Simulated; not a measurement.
# HfFe₆Ge₆: which moments are parallel?

HfFe₆Ge₆ in the hexagonal space group P6/mmm. Collinear spins, PBEsol. Red arrows stand for moments up, blue ones for moments down; the arrows' direction in space is only a way to draw them. Other atoms are drawn small. Thin lines mark a cell that repeats in the calculation.

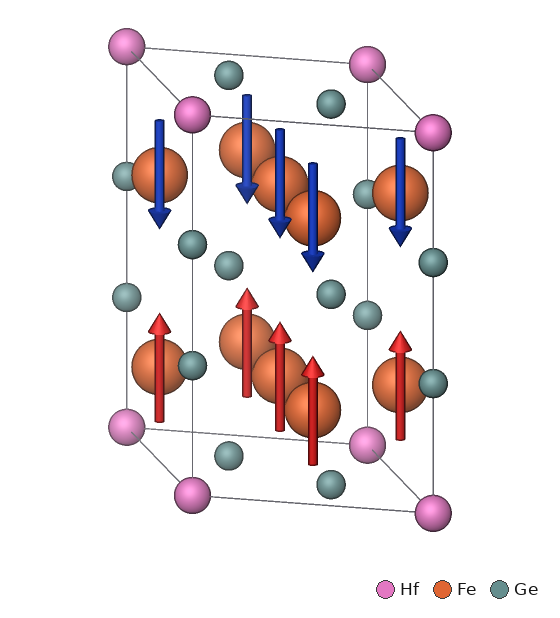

The Fe atoms carry 1.69 μB each, as the program attributes them to the atoms. Counted once each, as many moments point up as down, so the order is antiferromagnetic; the picture shows some atoms more than once. Seen from any one Fe atom, all four Fe at 2.51 Å are parallel; the one Fe at 3.98 Å is antiparallel; the one Fe at 4.04 Å is antiparallel. One run doesn't tell whether another order has a lower energy.

The run (SCF, PBEsol, spin-polarised, HfFe6Ge6, 13 atoms, k-mesh 10×10×6, cutoff 420 eV) took 95 s on 8 threads of Arm Neoverse V1, shared host.
